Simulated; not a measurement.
# C₃H₉MoNO: one molecule under many settings

Aim: run C₃H₉MoNO under a spread of inputs, and see what each costs and gives.

Method: the settings change from run to run; program: unnamed code, Gaussian basis.

### 1 The geometry

The structure was relaxed beforehand with PBE0-D4 in a triple-zeta def2 set. Mo takes a core potential in def2 sets; no spin-orbit term is included.

SMILES `C[N]=[Mo]([CH3])([CH3])=[O]`, 15 atoms, charge 0, spin multiplicity 1.

Atoms are counted from 1 here; the program's logs count them from 0.

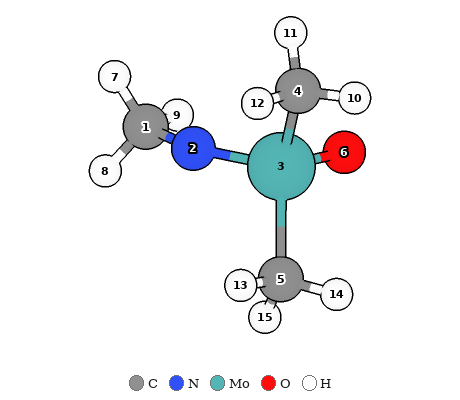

The structure; carbon grey, nitrogen blue, molybdenum teal, oxygen red, hydrogen white; atoms are numbered from 1 in the order of the file.

### 2 wB97X/def2-TZVP

This run has a grid of angular degree 23.

in.yaml

```yaml
crystal:
  periodic: [false, false, false]
  atoms:
    - {symbol: C, position_ang: [-0.701331, -2.382595, 0.677720]}
    - {symbol: N, position_ang: [-0.410846, -1.096167, 0.153646]}
    - {symbol: Mo, position_ang: [0.360216, 0.438103, 0.296099]}
    - {symbol: C, position_ang: [1.691516, 0.574762, -1.335885]}
    - {symbol: C, position_ang: [-1.186402, 1.873582, 0.255186]}
    - {symbol: O, position_ang: [1.197120, 0.509826, 1.750958]}
    - {symbol: H, position_ang: [-0.336419, -3.158768, -0.003186]}
    - {symbol: H, position_ang: [-1.783680, -2.511597, 0.783139]}
    - {symbol: H, position_ang: [-0.234497, -2.530711, 1.658687]}
    - {symbol: H, position_ang: [2.248178, 1.515581, -1.265713]}
    - {symbol: H, position_ang: [2.404002, -0.251265, -1.377798]}
    - {symbol: H, position_ang: [1.102703, 0.566822, -2.259823]}
    - {symbol: H, position_ang: [-1.678091, 1.820154, -0.722439]}
    - {symbol: H, position_ang: [-0.753000, 2.870285, 0.392004]}
    - {symbol: H, position_ang: [-1.941469, 1.711289, 1.026705]}
basis:
  gaussian: {orbitals: def2-TZVP, final_grid: {core_spheres: 8, valence_spheres: 7, degree: 23}}
hamiltonian: {xc: {name: wB97X}}
output: {forces: true}
```

Launch:

```sh
$ dft run in.yaml --threads 4 --pin off --events-out ev --progress --plain --max-ram 11315MiB
```

The log of the run:

```text
Functional definition: wB97X
  name "wB97X"
  cite "Chai & Head-Gordon, J. Chem. Phys. 128, 084106 (2008) doi:10.1063/1.2834918"
  cite "Becke, J. Chem. Phys. 107, 8554 (1997) doi:10.1063/1.475007"
  parameter omega = 0.3/bohr
  parameter cx = 0.157706
  parameter cx1 = 0.726479
  parameter cx2 = 1.04760
  parameter cx3 = -5.70635
  parameter cx4 = 13.2794
  parameter css1 = -4.33879
  parameter css2 = 18.2308
  parameter css3 = -31.7430
  parameter css4 = 17.2901
  parameter cos1 = 2.37031
  parameter cos2 = -11.3995
  parameter cos3 = 6.58405
  parameter cos4 = -3.78132
  # The coefficients of nought are those of the uniform gas.
  exchange = spin_sum(e_x_unif_sr(omega)*poly(b97_u_x, 1 - cx, cx1, cx2, cx3, cx4)) + cx*exact_x_sr(omega)
      + exact_x_lr(omega)
  correlation = spin_sum(e_c_pw_same_spin*poly(b97_u_same, 1, css1, css2, css3, css4))
      + integral(e_c_pw_opposite_spin*poly(b97_u_opposite, 1, cos1, cos2, cos3, cos4))
1582 factors; their error is unknown
443 factors; integrals over basis functions are off by at most 9.6e-6 eV
mean field evaluation 1: about -8637.3390 eV, gradient 9.2e1 eV
mean field evaluation 2: about -8579.4554 eV, gradient 2.1e2 eV
mean field evaluation 4: about -8652.6910 eV, gradient 9.1e0 eV
mean field evaluation 8: about -8652.8432 eV, gradient 3.8e-1 eV
mean field evaluation 16: about -8652.8727 eV, gradient 1.2e-3 eV
mean field -8652.87269847 eV, -317.9872065409 hartree, gradient 7.4e-5 eV, S^2 0.000000; 0 other end points of the search recorded, 0 dependent functions left out
the calculation of the forces begins
reference -8652.87264654 eV, -317.9872046325 hartree; 28, 28 occupied and 221, 221 virtual orbitals, 1582 factors
Total energy: -8652.87264654 eV, -317.9872046325 hartree
Atom 0 at    -0.701331    -2.382595     0.677720 Å, force    -0.082821    -0.379477     0.157361 eV/Å
Atom 1 at    -0.410846    -1.096167     0.153646 Å, force     0.237335     0.634429    -0.089217 eV/Å
Atom 2 at     0.360216     0.438103     0.296099 Å, force    -0.049729    -0.528684     0.337388 eV/Å
Atom 3 at     1.691516     0.574762    -1.335885 Å, force     0.041663     0.062478    -0.053837 eV/Å
Atom 4 at    -1.186402     1.873582     0.255186 Å, force    -0.015768     0.088538    -0.022268 eV/Å
Atom 5 at     1.197120     0.509826     1.750958 Å, force    -0.140110     0.005007    -0.254749 eV/Å
Atom 6 at    -0.336419    -3.158768    -0.003186 Å, force    -0.025300     0.051377     0.032910 eV/Å
Atom 7 at    -1.783680    -2.511597     0.783139 Å, force     0.063046     0.011914    -0.012308 eV/Å
Atom 8 at    -0.234497    -2.530711     1.658687 Å, force    -0.017998     0.014867    -0.045646 eV/Å
Atom 9 at     2.248178     1.515581    -1.265713 Å, force    -0.006237    -0.032596    -0.034014 eV/Å
Atom 10 at     2.404002    -0.251265    -1.377798 Å, force    -0.021348     0.036264    -0.016300 eV/Å
Atom 11 at     1.102703     0.566822    -2.259823 Å, force     0.045297     0.005912     0.013044 eV/Å
Atom 12 at    -1.678091     1.820154    -0.722439 Å, force    -0.001574     0.026944     0.038820 eV/Å
Atom 13 at    -0.753000     2.870285     0.392004 Å, force    -0.042657    -0.016408    -0.013935 eV/Å
Atom 14 at    -1.941469     1.711289     1.026705 Å, force     0.016201     0.019435    -0.037250 eV/Å
Dipole moment:    -0.248364    -0.139625    -0.335356 e Å
```

Run time: 6.5 s. Hardware: 4 threads of Arm Neoverse V1, shared host; peak memory 0.9 GiB.

Largest force 0.683 eV/Å, dipole 2.11 D.

### 3 revPBE0/def2-TZVPP

Set apart from the defaults: D4 dispersion.

in.yaml: that of step 2 with these lines changed.

```diff
@@ -19,4 +19,4 @@
 basis:
-  gaussian: {orbitals: def2-TZVP, final_grid: {core_spheres: 8, valence_spheres: 7, degree: 23}}
-hamiltonian: {xc: {name: wB97X}}
+  gaussian: {orbitals: def2-TZVPP}
+hamiltonian: {xc: {name: revPBE0}, dispersion: d4}
 output: {forces: true}
```

The command is unchanged.

The log of the run:

```text
Functional definition: revPBE0
  name "revPBE0"
  cite "Zhang & Yang, Phys. Rev. Lett. 80, 890 (1998) doi:10.1103/PhysRevLett.80.890"
  cite "Adamo & Barone, J. Chem. Phys. 110, 6158 (1999) doi:10.1063/1.478522"
  cite "Perdew, Burke & Ernzerhof, Phys. Rev. Lett. 77, 3865 (1996) doi:10.1103/PhysRevLett.77.3865"
  parameter a = 0.25
  parameter kappa = 1.245
  parameter beta = 0.06672455060314922
  exchange = (1 - a)*pbe_x(kappa = kappa, mu = beta*pi^2/3) + a*exact_x
  correlation = pbe_c(beta = beta)
1746 factors; their error is unknown
mean field evaluation 1: about -8630.1922 eV, gradient 1.1e2 eV
mean field evaluation 2: about -8491.9995 eV, gradient 2.9e2 eV
mean field evaluation 4: about -8651.3761 eV, gradient 2.5e1 eV
mean field evaluation 8: about -8652.4964 eV, gradient 4.3e-1 eV
mean field evaluation 16: about -8652.5637 eV, gradient 2.4e-3 eV
mean field -8652.56366672 eV, -317.9758498335 hartree, gradient 3.1e-5 eV, S^2 0.000000; 0 other end points of the search recorded, 0 dependent functions left out
the calculation of the forces begins
reference -8652.56373106 eV, -317.9758521982 hartree; 28, 28 occupied and 309, 309 virtual orbitals, 1746 factors
Total energy: -8653.36808974 eV, -318.0054118342 hartree
Atom 0 at    -0.701331    -2.382595     0.677720 Å, force    -0.019868    -0.114673     0.058616 eV/Å
Atom 1 at    -0.410846    -1.096167     0.153646 Å, force     0.059258     0.210346    -0.064914 eV/Å
Atom 2 at     0.360216     0.438103     0.296099 Å, force     0.017884    -0.115858     0.122404 eV/Å
Atom 3 at     1.691516     0.574762    -1.335885 Å, force     0.036272    -0.008546    -0.051751 eV/Å
Atom 4 at    -1.186402     1.873582     0.255186 Å, force    -0.054618     0.032968    -0.000616 eV/Å
Atom 5 at     1.197120     0.509826     1.750958 Å, force    -0.042032    -0.007120    -0.068292 eV/Å
Atom 6 at    -0.336419    -3.158768    -0.003186 Å, force    -0.003014     0.000343     0.005986 eV/Å
Atom 7 at    -1.783680    -2.511597     0.783139 Å, force     0.005545    -0.003739     0.001824 eV/Å
Atom 8 at    -0.234497    -2.530711     1.658687 Å, force    -0.004183    -0.001825    -0.006777 eV/Å
Atom 9 at     2.248178     1.515581    -1.265713 Å, force    -0.002778    -0.001840    -0.001949 eV/Å
Atom 10 at     2.404002    -0.251265    -1.377798 Å, force    -0.001726     0.004245     0.000110 eV/Å
Atom 11 at     1.102703     0.566822    -2.259823 Å, force     0.005050     0.002632     0.004868 eV/Å
Atom 12 at    -1.678091     1.820154    -0.722439 Å, force     0.003486     0.003183     0.005595 eV/Å
Atom 13 at    -0.753000     2.870285     0.392004 Å, force    -0.001826    -0.002507    -0.002491 eV/Å
Atom 14 at    -1.941469     1.711289     1.026705 Å, force     0.002547     0.002392    -0.002612 eV/Å
Dipole moment:    -0.246720    -0.141898    -0.330537 e Å
```

Run time: 10 s. Hardware: 4 threads of Arm Neoverse V1, shared host; peak memory 1.2 GiB.

Largest force 0.228 eV/Å, dipole 2.10 D.

### 4 B3LYP5/def2-SVPD

Set apart from the defaults: a grid of angular degree 11.

in.yaml: that of step 3 with these lines changed.

```diff
@@ -19,4 +19,4 @@
 basis:
-  gaussian: {orbitals: def2-TZVPP}
-hamiltonian: {xc: {name: revPBE0}, dispersion: d4}
+  gaussian: {orbitals: def2-SVPD, final_grid: {core_spheres: 5, valence_spheres: 4, degree: 11}}
+hamiltonian: {xc: {name: B3LYP5}}
 output: {forces: true}
```

Launched as before.

The log of the run:

```text
Functional definition: B3LYP5
  name "B3LYP5"
  cite "Stephens, Devlin, Chabalowski & Frisch, J. Phys. Chem. 98, 11623 (1994) doi:10.1021/j100096a001"
  cite "Becke, Phys. Rev. A 38, 3098 (1988) doi:10.1103/PhysRevA.38.3098"
  cite "Lee, Yang & Parr, Phys. Rev. B 37, 785 (1988) doi:10.1103/PhysRevB.37.785"
  cite "Vosko, Wilk & Nusair, Can. J. Phys. 58, 1200 (1980) doi:10.1139/p80-159"
  parameter a0 = 0.2
  parameter ax = 0.72
  parameter ac = 0.81
  exchange = (1 - a0 - ax)*slater_x + ax*b88_x + a0*exact_x
  correlation = (1 - ac)*vwn5_c + ac*lyp_c
1777 factors; their error is unknown
mean field evaluation 1: about -8618.6522 eV, gradient 1.1e2 eV
mean field evaluation 2: about -8444.1202 eV, gradient 3.0e2 eV
mean field evaluation 4: about -8641.8382 eV, gradient 2.0e1 eV
mean field evaluation 8: about -8642.5863 eV, gradient 8.8e-1 eV
mean field evaluation 16: about -8642.6182 eV, gradient 2.0e-3 eV
mean field -8642.61824729 eV, -317.6103624109 hartree, gradient 4.7e-5 eV, S^2 0.000000; 0 other end points of the search recorded, 0 dependent functions left out
the calculation of the forces begins
reference -8642.61851689 eV, -317.6103723185 hartree; 28, 28 occupied and 181, 181 virtual orbitals, 1777 factors
Total energy: -8642.61851689 eV, -317.6103723185 hartree
Atom 0 at    -0.701331    -2.382595     0.677720 Å, force     0.006016     0.013223     0.005799 eV/Å
Atom 1 at    -0.410846    -1.096167     0.153646 Å, force    -0.207922    -0.222935    -0.199903 eV/Å
Atom 2 at     0.360216     0.438103     0.296099 Å, force     0.033809     0.345560    -0.223306 eV/Å
Atom 3 at     1.691516     0.574762    -1.335885 Å, force     0.086528     0.145604     0.015447 eV/Å
Atom 4 at    -1.186402     1.873582     0.255186 Å, force     0.070796     0.152039     0.026542 eV/Å
Atom 5 at     1.197120     0.509826     1.750958 Å, force     0.271742     0.012028     0.482794 eV/Å
Atom 6 at    -0.336419    -3.158768    -0.003186 Å, force     0.078815    -0.286476    -0.164260 eV/Å
Atom 7 at    -1.783680    -2.511597     0.783139 Å, force    -0.316251    -0.103371     0.048052 eV/Å
Atom 8 at    -0.234497    -2.530711     1.658687 Å, force     0.134340    -0.017951     0.259767 eV/Å
Atom 9 at     2.248178     1.515581    -1.265713 Å, force     0.088754     0.190563     0.084960 eV/Å
Atom 10 at     2.404002    -0.251265    -1.377798 Å, force     0.216175    -0.242119    -0.006725 eV/Å
Atom 11 at     1.102703     0.566822    -2.259823 Å, force    -0.179601    -0.059192    -0.316467 eV/Å
Atom 12 at    -1.678091     1.820154    -0.722439 Å, force    -0.209015    -0.046814    -0.300369 eV/Å
Atom 13 at    -0.753000     2.870285     0.392004 Å, force     0.146205     0.164981     0.052822 eV/Å
Atom 14 at    -1.941469     1.711289     1.026705 Å, force    -0.220389    -0.045140     0.234847 eV/Å
Dipole moment:    -0.261124    -0.152061    -0.348301 e Å
```

Wall time 4.1 s (4 threads of Arm Neoverse V1, shared host).

Largest force 0.554 eV/Å, dipole 2.21 D.

### 5 HF/def2-SVPD

Options: a grid of angular degree 11, high accuracy.

in.yaml: that of step 4 with these lines changed.

```diff
@@ -20,3 +20,4 @@
   gaussian: {orbitals: def2-SVPD, final_grid: {core_spheres: 5, valence_spheres: 4, degree: 11}}
-hamiltonian: {xc: {name: B3LYP5}}
+hamiltonian: {xc: {name: HF}}
+accuracy: high
 output: {forces: true}
```

Launched as before.

The log of the run:

```text
Functional definition: HF
  name "HF"
  cite "Fock, Z. Phys. 61, 126 (1930) doi:10.1007/BF01340294"
  parent pbe
  exchange = exact_x
  correlation = 0
4332 factors; integrals over basis functions are off by at most 3.5e-9 eV
mean field evaluation 1: about -8574.3577 eV, gradient 6.6e1 eV
mean field evaluation 2: about -8574.5486 eV, gradient 6.7e1 eV
mean field evaluation 4: about -8583.5088 eV, gradient 1.1e1 eV
mean field evaluation 8: about -8583.8347 eV, gradient 8.3e-1 eV
mean field evaluation 16: about -8583.8394 eV, gradient 2.9e-8 eV
mean field -8583.83936165 eV, -315.4502782055 hartree, gradient 3.2e-8 eV, S^2 0.000000; 0 other end points of the search recorded, 0 dependent functions left out
the calculation of the forces begins
reference -8583.83936165 eV, -315.4502782055 hartree; 28, 28 occupied and 181, 181 virtual orbitals, 4332 factors
Total energy: -8583.83936165 eV, -315.4502782055 hartree
Atom 0 at    -0.701331    -2.382595     0.677720 Å, force    -0.085343    -0.471245     0.232839 eV/Å
Atom 1 at    -0.410846    -1.096167     0.153646 Å, force     0.669994     1.643587    -0.131210 eV/Å
Atom 2 at     0.360216     0.438103     0.296099 Å, force     0.178007    -1.764941     1.757515 eV/Å
Atom 3 at     1.691516     0.574762    -1.335885 Å, force     0.118112     0.065614    -0.250914 eV/Å
Atom 4 at    -1.186402     1.873582     0.255186 Å, force    -0.182730     0.201933    -0.083520 eV/Å
Atom 5 at     1.197120     0.509826     1.750958 Å, force    -0.740266     0.059969    -1.385481 eV/Å
Atom 6 at    -0.336419    -3.158768    -0.003186 Å, force    -0.042637     0.104033     0.071627 eV/Å
Atom 7 at    -1.783680    -2.511597     0.783139 Å, force     0.128650     0.026938    -0.020820 eV/Å
Atom 8 at    -0.234497    -2.530711     1.658687 Å, force    -0.067026     0.012691    -0.134603 eV/Å
Atom 9 at     2.248178     1.515581    -1.265713 Å, force    -0.001443    -0.022169    -0.053192 eV/Å
Atom 10 at     2.404002    -0.251265    -1.377798 Å, force    -0.033155     0.040356     0.025445 eV/Å
Atom 11 at     1.102703     0.566822    -2.259823 Å, force     0.066579     0.033505    -0.010921 eV/Å
Atom 12 at    -1.678091     1.820154    -0.722439 Å, force    -0.009491     0.067681     0.031002 eV/Å
Atom 13 at    -0.753000     2.870285     0.392004 Å, force    -0.052072     0.000436    -0.025216 eV/Å
Atom 14 at    -1.941469     1.711289     1.026705 Å, force     0.052821     0.001612    -0.022550 eV/Å
Dipole moment:    -0.284141    -0.077045    -0.451146 e Å
```

Wall time 15 s (4 threads of Arm Neoverse V1, shared host); peak memory 1.4 GiB.

Largest force 2.497 eV/Å, dipole 2.59 D.

### 6 HF/def2-mTZVP

in.yaml: that of step 5 with these lines changed.

```diff
@@ -19,5 +19,4 @@
 basis:
-  gaussian: {orbitals: def2-SVPD, final_grid: {core_spheres: 5, valence_spheres: 4, degree: 11}}
+  gaussian: {orbitals: def2-mTZVP}
 hamiltonian: {xc: {name: HF}}
-accuracy: high
 output: {forces: true}
```

Same command.

The log of the run:

```text
Functional definition: HF
  name "HF"
  cite "Fock, Z. Phys. 61, 126 (1930) doi:10.1007/BF01340294"
  parent pbe
  exchange = exact_x
  correlation = 0
1597 factors; integrals over basis functions are off by at most 1.1e-3 eV
mean field evaluation 1: about -8579.9826 eV, gradient 7.2e1 eV
mean field evaluation 2: about -8580.2362 eV, gradient 7.2e1 eV
mean field evaluation 4: about -8590.0115 eV, gradient 1.2e1 eV
mean field evaluation 8: about -8590.3872 eV, gradient 1.0e0 eV
mean field evaluation 16: about -8590.3931 eV, gradient 3.9e-5 eV
mean field -8590.39313908 eV, -315.6911250836 hartree, gradient 3.9e-5 eV, S^2 0.000000; 0 other end points of the search recorded, 0 dependent functions left out
the calculation of the forces begins
reference -8590.39313908 eV, -315.6911250836 hartree; 28, 28 occupied and 132, 132 virtual orbitals, 1597 factors
Total energy: -8590.39313908 eV, -315.6911250836 hartree
Atom 0 at    -0.701331    -2.382595     0.677720 Å, force    -0.118321    -0.747003     0.398899 eV/Å
Atom 1 at    -0.410846    -1.096167     0.153646 Å, force     0.328485     1.035210    -0.252387 eV/Å
Atom 2 at     0.360216     0.438103     0.296099 Å, force     0.189452    -1.217734     1.331596 eV/Å
Atom 3 at     1.691516     0.574762    -1.335885 Å, force     0.363574     0.076197    -0.502236 eV/Å
Atom 4 at    -1.186402     1.873582     0.255186 Å, force    -0.440305     0.439451    -0.056672 eV/Å
Atom 5 at     1.197120     0.509826     1.750958 Å, force    -0.433729     0.060610    -0.831715 eV/Å
Atom 6 at    -0.336419    -3.158768    -0.003186 Å, force    -0.130410     0.300193     0.230250 eV/Å
Atom 7 at    -1.783680    -2.511597     0.783139 Å, force     0.391109     0.066540    -0.052528 eV/Å
Atom 8 at    -0.234497    -2.530711     1.658687 Å, force    -0.182688     0.030527    -0.362214 eV/Å
Atom 9 at     2.248178     1.515581    -1.265713 Å, force    -0.129587    -0.283082    -0.098102 eV/Å
Atom 10 at     2.404002    -0.251265    -1.377798 Å, force    -0.211361     0.281466    -0.004702 eV/Å
Atom 11 at     1.102703     0.566822    -2.259823 Å, force     0.245938     0.030029     0.213236 eV/Å
Atom 12 at    -1.678091     1.820154    -0.722439 Å, force     0.094770     0.098545     0.296829 eV/Å
Atom 13 at    -0.753000     2.870285     0.392004 Å, force    -0.199400    -0.251794    -0.059102 eV/Å
Atom 14 at    -1.941469     1.711289     1.026705 Å, force     0.232474     0.080845    -0.251151 eV/Å
Dipole moment:    -0.277291    -0.109847    -0.412055 e Å
```

Wall time 2.3 s (4 threads of Arm Neoverse V1, shared host).

Largest force 1.814 eV/Å, dipole 2.44 D.

### 7 revPBE0/def2-TZVP

Options: atoms shaken by 0.15 Å.

in.yaml

```yaml
crystal:
  periodic: [false, false, false]
  atoms:
    - {symbol: C, position_ang: [-0.572426, -2.379499, 0.455804]}
    - {symbol: N, position_ang: [-0.313797, -1.114639, 0.056840]}
    - {symbol: Mo, position_ang: [0.604287, 0.615148, 0.024978]}
    - {symbol: C, position_ang: [1.882067, 0.444848, -1.135630]}
    - {symbol: C, position_ang: [-1.057099, 1.759679, 0.186010]}
    - {symbol: O, position_ang: [1.316915, 0.688684, 1.818932]}
    - {symbol: H, position_ang: [-0.408364, -3.243196, 0.042297]}
    - {symbol: H, position_ang: [-2.116592, -2.581240, 0.532502]}
    - {symbol: H, position_ang: [-0.344130, -2.360246, 1.615539]}
    - {symbol: H, position_ang: [2.333277, 1.432009, -1.153077]}
    - {symbol: H, position_ang: [2.436662, -0.235793, -1.257408]}
    - {symbol: H, position_ang: [1.122766, 0.416464, -2.378066]}
    - {symbol: H, position_ang: [-1.702838, 2.068029, -0.661394]}
    - {symbol: H, position_ang: [-0.893270, 2.960048, 0.600163]}
    - {symbol: H, position_ang: [-1.952099, 1.644037, 1.173445]}
basis:
  gaussian: {orbitals: def2-TZVP}
hamiltonian: {xc: {name: revPBE0}}
output: {forces: true}
```

Same command.

The log of the run:

```text
Functional definition: revPBE0
  name "revPBE0"
  cite "Zhang & Yang, Phys. Rev. Lett. 80, 890 (1998) doi:10.1103/PhysRevLett.80.890"
  cite "Adamo & Barone, J. Chem. Phys. 110, 6158 (1999) doi:10.1063/1.478522"
  cite "Perdew, Burke & Ernzerhof, Phys. Rev. Lett. 77, 3865 (1996) doi:10.1103/PhysRevLett.77.3865"
  parameter a = 0.25
  parameter kappa = 1.245
  parameter beta = 0.06672455060314922
  exchange = (1 - a)*pbe_x(kappa = kappa, mu = beta*pi^2/3) + a*exact_x
  correlation = pbe_c(beta = beta)
1620 factors; their error is unknown
mean field evaluation 1: about -8615.0977 eV, gradient 1.1e2 eV
mean field evaluation 2: about -8326.7532 eV, gradient 3.4e2 eV
mean field evaluation 4: about -8636.1208 eV, gradient 5.9e1 eV
mean field evaluation 8: about -8642.2346 eV, gradient 5.5e0 eV
mean field evaluation 16: about -8642.3572 eV, gradient 2.1e-2 eV
mean field -8642.35720305 eV, -317.6007692121 hartree, gradient 3.9e-5 eV, S^2 0.000000; 0 other end points of the search recorded, 0 dependent functions left out
the calculation of the forces begins
reference -8642.35727347 eV, -317.6007717998 hartree; 28, 28 occupied and 221, 221 virtual orbitals, 1620 factors
Total energy: -8642.35727347 eV, -317.6007717998 hartree
Atom 0 at    -0.572426    -2.379499     0.455804 Å, force    -5.116492     4.973781     6.681680 eV/Å
Atom 1 at    -0.313797    -1.114639     0.056840 Å, force     3.457521     5.065575    -2.335185 eV/Å
Atom 2 at     0.604287     0.615148     0.024978 Å, force    -8.605754    -7.326438    16.463141 eV/Å
Atom 3 at     1.882067     0.444848    -1.135630 Å, force    -2.840773     8.821943    -9.595046 eV/Å
Atom 4 at    -1.057099     1.759679     0.186010 Å, force    -4.365050     6.012355     2.939715 eV/Å
Atom 5 at     1.316915     0.688684     1.818932 Å, force    -1.830838     0.207748    -6.513307 eV/Å
Atom 6 at    -0.408364    -3.243196     0.042297 Å, force     1.718034    -4.490451    -3.175833 eV/Å
Atom 7 at    -2.116592    -2.581240     0.532502 Å, force     3.505586     0.626159    -0.147960 eV/Å
Atom 8 at    -0.344130    -2.360246     1.615539 Å, force    -0.403332    -0.771014    -1.845602 eV/Å
Atom 9 at     2.333277     1.432009    -1.153077 Å, force     0.704967     0.598485    -0.128661 eV/Å
Atom 10 at     2.436662    -0.235793    -1.257408 Å, force     8.266044    -9.663084    -1.595797 eV/Å
Atom 11 at     1.122766     0.416464    -2.378066 Å, force     1.877082     0.248476     3.416331 eV/Å
Atom 12 at    -1.702838     2.068029    -0.661394 Å, force     0.222827    -0.717947    -0.050043 eV/Å
Atom 13 at    -0.893270     2.960048     0.600163 Å, force     0.530877    -2.854306    -1.151851 eV/Å
Atom 14 at    -1.952099     1.644037     1.173445 Å, force     2.879302    -0.731282    -2.961581 eV/Å
Dipole moment:     0.132066     0.053370    -0.951234 e Å
```

It took 7 s on 4 threads of Arm Neoverse V1, shared host; peak memory 0.78 GiB.

Largest force 19.969 eV/Å, dipole 4.62 D.

[end of part 1 of 2]
